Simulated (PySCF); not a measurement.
**NO (nitric oxide): U-wB97X/def2-TZVPPD**

Aim: the vertical ionisation energy of NO (nitric oxide) at U-wB97X/def2-TZVPPD, from 2 runs. Input form: a Python script.

Program for the calculation: PySCF 2.14.0.

3 further runs of the same task are left out: 1 that didn't finish, 2 set aside as unsound or not needed. Runs told in other sessions of the task aren't counted.

**What is known from experiment.**

Nitric oxide is a stable gaseous radical with a regular $^2\Pi$ ground state, the $^2\Pi_{1/2}$ component lying below $^2\Pi_{3/2}$ [1]. Its electric dipole moment is small, $0.15872 \pm 0.00002$ D, a value quoted from earlier work [1].

The rotational and fine-structure constants come from high-resolution spectroscopy, with $1\sigma$ uncertainties. A joint fit to several isotopologues gives $Y_{01} = 51111.1842 \pm 0.0011$ MHz for $^{14}$N$^{16}$O [1]. This Dunham coefficient is close to, but not identical with, the Born–Oppenheimer equilibrium rotational constant. The same fit gives an equilibrium spin-orbit constant of $3695477.03 \pm 0.21$ MHz [1]. For $^{14}$N$^{18}$O in its vibrational ground state, terahertz measurements at room temperature on gas enriched to 97% in $^{18}$O give $3691991.767 \pm 0.053$ MHz [1]. The two differ by about 3485 MHz, mostly because the second is averaged over zero-point vibration; a calculation at the equilibrium bond length is therefore better compared with the first.

The magnetic hyperfine constants of $^{14}$N, measured in $^{14}$N$^{18}$O ($v=0$), are $a = 84.214 \pm 0.039$ MHz for the nuclear spin-orbital term, $b_F = 22.425 \pm 0.14$ MHz for the Fermi contact term, and $c = -58.871 \pm 0.2$ MHz and $d = 112.585 \pm 0.011$ MHz for the dipolar terms [1]. For $^{17}$O, the joint fit gives $a = -173.0583 \pm 0.01$ MHz, $b_F = -35.460 \pm 0.11$ MHz, $c = 92.871 \pm 0.17$ MHz and $d = -206.1216 \pm 0.007$ MHz [1]. All four signs are reversed between the nuclei, as their magnetic moments have opposite signs.

The quadrupole coupling constants of $^{14}$N in $^{14}$N$^{18}$O are $eQq_1 = -1.837 \pm 0.027$ MHz (axial) and $eQq_2 = 23.76 \pm 0.74$ MHz (perpendicular) [1]. The corresponding $^{17}$O values are $-1.425 \pm 0.047$ MHz and $-30.02 \pm 1.6$ MHz [1].

At the nitrogen K-edge, the static soft X-ray absorption spectrum of the gas, recorded with a high-harmonic source, has a strong peak at 399.8 eV and weak peaks around 407.5 eV [2]. They are assigned, with the help of ab initio calculations, to excitation of a nitrogen 1s electron into the $2\pi$ orbital and into Rydberg orbitals, respectively [2]. The measured spectrum agrees well with a synchrotron reference [2].

Sources

[1] "Terahertz spectroscopy of N$^{18}$O and isotopic invariant fit of several nitric oxide isotopologs" (2014, arXiv:1412.4974)
[2] "Real-time observation of electronic, vibrational, and rotational dynamics in nitric oxide with attosecond soft X-ray pulses at 400 eV" (2019, arXiv:1904.10456)

This is context; the session makes no direct comparison.

### 1 Starting point

The species is NO (2 atoms), meant as a doublet with charge 0. As SMILES, `[N]=O`. Geometry: relaxed at GFN2-xTB.

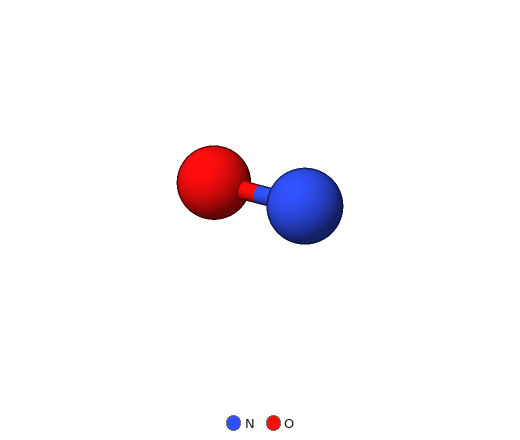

The structure, seen from a chosen angle (nitrogen blue, oxygen red).

### 2 A single-point energy at U-wB97X/def2-TZVPPD

mol.xyz

```xyz
2
NO
N     -0.490230     0.179450    -0.247330
O      0.490230    -0.179450     0.247330
```

run.py

```python
from pyscf import gto, dft

mol = gto.M(
    atom='mol.xyz',
    basis='def2-tzvppd',
    max_memory=1860,
    verbose=4,
    spin=1,
)

mf = dft.UKS(mol)
mf.xc = 'wb97x'
mf.conv_tol = 1e-10
mf.grids.level = 5
mf.kernel()
if not mf.converged:
    mf = mf.newton().run(mf.mo_coeff, mf.mo_occ)

etot = mf.e_tot
print('E = %.10f Eh' % etot)
```

Run with:

```bash
$ OMP_NUM_THREADS=1 python run.py
```

Output:

```text
PySCF version 2.14.0

[INPUT] num. atoms = 2
[INPUT] num. electrons = 15
[INPUT] charge = 0
[INPUT] spin (= nelec alpha-beta = 2S) = 1
[INPUT] symmetry False subgroup None
[INPUT] Mole.unit = angstrom
[INPUT] Symbol           X                Y                Z      unit          X                Y                Z       unit  Magmom
[INPUT]  1 N     -0.490230000000   0.179450000000  -0.247330000000 AA   -0.926400438046   0.339111353053  -0.467385962389 Bohr   0.0
[INPUT]  2 O      0.490230000000  -0.179450000000   0.247330000000 AA    0.926400438046  -0.339111353053   0.467385962389 Bohr   0.0

nuclear repulsion = 25.6496318634862
number of shells = 27
number of NR pGTOs = 107
number of NR cGTOs = 77
basis = def2-tzvppd
ecp = {}

[... 31 lines left out ...]
[... the frontier-level lines of each cycle are left out ...]
[... 3 lines left out ...]
[... 50 lines left out ...]
converged SCF energy = -129.914118328044  <S^2> = 0.753623  2S+1 = 2.0036197
E = -129.9141183280 Eh
```

Run time: 9.6 s. Hardware: 1 thread of Intel Xeon Platinum 8375C at 2.90GHz (Ice Lake), shared host; peak memory 0.36 GiB.

### 3 The singlet cation

run.py

```python
from pyscf import gto, dft

system = gto.M(
    atom=[
    ('N', (-0.490230, 0.179450, -0.247330)),
    ('O', (0.490230, -0.179450, 0.247330)),
],
    verbose=4,
    basis='def2-tzvppd',
    max_memory=1860,
    charge=1,
    spin=0,
)

calc0 = dft.RKS(system, xc='wb97x')
calc0.conv_tol = 1e-10
calc0.grids.level = 5
calc0.kernel()
if not calc0.converged:
    calc0 = calc0.newton().run(calc0.mo_coeff, calc0.mo_occ)

etot = calc0.e_tot
print('E = %.10f Eh' % etot)
```

Run with:

```bash
$ OMP_NUM_THREADS=1 python run.py
```

Output:

```text
PySCF version 2.14.0

[INPUT] num. atoms = 2
[INPUT] num. electrons = 14
[INPUT] charge = 1
[INPUT] spin (= nelec alpha-beta = 2S) = 0
[INPUT] symmetry False subgroup None
[INPUT] Mole.unit = angstrom
[INPUT] Symbol           X                Y                Z      unit          X                Y                Z       unit  Magmom
[INPUT]  1 N     -0.490230000000   0.179450000000  -0.247330000000 AA   -0.926400438046   0.339111353053  -0.467385962389 Bohr   0.0
[INPUT]  2 O      0.490230000000  -0.179450000000   0.247330000000 AA    0.926400438046  -0.339111353053   0.467385962389 Bohr   0.0

nuclear repulsion = 25.6496318634862
number of shells = 27
number of NR pGTOs = 107
number of NR cGTOs = 77
basis = def2-tzvppd
ecp = {}

******** <class 'pyscf.dft.rks.RKS'> ********
method = RKS
initial guess = minao
damping factor = 0
level_shift factor = 0
DIIS = <class 'pyscf.scf.diis.CDIIS'>
diis_start_cycle = 1
diis_space = 8
diis_damp = 0
SCF conv_tol = 1e-10
SCF conv_tol_grad = None
SCF max_cycles = 50
direct_scf = True
direct_scf_tol = 1e-13
XC library pyscf.dft.libxc version 7.0.0
    S. Lehtola, C. Steigemann, M. J.T. Oliveira, and M. A.L. Marques.,  SoftwareX 7, 1–5 (2018)
XC functionals = wb97x
radial grids:
    Treutler-Ahlrichs [JCP 102, 346 (1995); DOI:10.1063/1.469408] (M4) radial grids

becke partition: Becke, JCP 88, 2547 (1988); DOI:10.1063/1.454033
pruning grids: <function nwchem_prune>
grids dens level: 5
symmetrized grids: False
atomic radii adjust function: <function treutler_atomic_radii_adjust>
small_rho_cutoff = 0
Set gradient conv threshold to 1e-05
Initial guess from minao.
tot grids = 85096
init E= -129.994395156228
  HOMO = -0.473324783223063  LUMO = -0.102582611045322  gap/eV = 10.08841
cycle= 1 E= -129.400848098141  delta_E= 0.594  |g|= 0.778  |ddm|= 1.23
  HOMO = -1.09331285617305  LUMO = -0.545721810500636  gap/eV = 14.90071
cycle= 2 E= -129.247585926129  delta_E= 0.153  |g|= 1.36  |ddm|= 0.826
  HOMO = -1.07346414333618  LUMO = -0.487913736363654  gap/eV = 15.93364
cycle= 3 E= -129.533490816674  delta_E= -0.286  |g|= 0.241  |ddm|= 0.51
  HOMO = -1.0261994035763  LUMO = -0.429787001773848  gap/eV = 16.22921
cycle= 4 E= -129.541495315796  delta_E= -0.008  |g|= 0.0228  |ddm|= 0.0961
  HOMO = -1.01978399225023  LUMO = -0.420158979202978  gap/eV = 16.31663
cycle= 5 E= -129.541597575034  delta_E= -0.000102  |g|= 0.00269  |ddm|= 0.0198
  HOMO = -1.01866913770363  LUMO = -0.419365588970965  gap/eV = 16.30788
cycle= 6 E= -129.541599173421  delta_E= -1.6e-06  |g|= 0.000414  |ddm|= 0.00337
  HOMO = -1.01873749913382  LUMO = -0.419459146529138  gap/eV = 16.30719
cycle= 7 E= -129.541599217472  delta_E= -4.41e-08  |g|= 0.000123  |ddm|= 0.000378
  HOMO = -1.01872798850365  LUMO = -0.419449438006761  gap/eV = 16.30720
cycle= 8 E= -129.541599220967  delta_E= -3.5e-09  |g|= 2.3e-05  |ddm|= 0.000116
  HOMO = -1.01872727197507  LUMO = -0.419448829537408  gap/eV = 16.30720
cycle= 9 E= -129.541599221085  delta_E= -1.17e-10  |g|= 8.89e-07  |ddm|= 2.43e-05
  HOMO = -1.01872745234346  LUMO = -0.41944902543824  gap/eV = 16.30720
cycle= 10 E= -129.541599221085  delta_E= 2.84e-14  |g|= 1.2e-07  |ddm|= 1.63e-06
  HOMO = -1.0187274206827  LUMO = -0.41944899601989  gap/eV = 16.30720
Extra cycle  E= -129.541599221085  delta_E= -2.56e-13  |g|= 1.64e-07  |ddm|= 1.51e-07
converged SCF energy = -129.541599221085
E = -129.5415992211 Eh
```

Run time: 6.3 s. Hardware: 1 thread of Intel Xeon Platinum 8375C at 2.90GHz (Ice Lake), shared host; peak memory 0.35 GiB.

### 4 Results

Level: U-wB97X/def2-TZVPPD.

| quantity | value |
| --- | --- |
| doublet NO: total energy | -129.91412 Eh |
| doublet NO: dipole moment | 0.10 D |
| doublet NO: HOMO energy (highest over α and β) | -8.94 eV |
| doublet NO: LUMO energy (lowest over α and β) | -0.26 eV |
| doublet NO: ⟨S²⟩ | 0.754 |
| singlet cation: total energy | -129.54160 Eh |
| singlet cation: HOMO energy | -27.72 eV |
| singlet cation: LUMO energy | -11.41 eV |
| singlet cation: HOMO–LUMO gap | 16.31 eV |
| vertical ionisation energy (to the singlet cation) | 10.137 eV |

What this shows: Removing an electron at fixed nuclei costs 10.14 eV (978 kJ/mol).
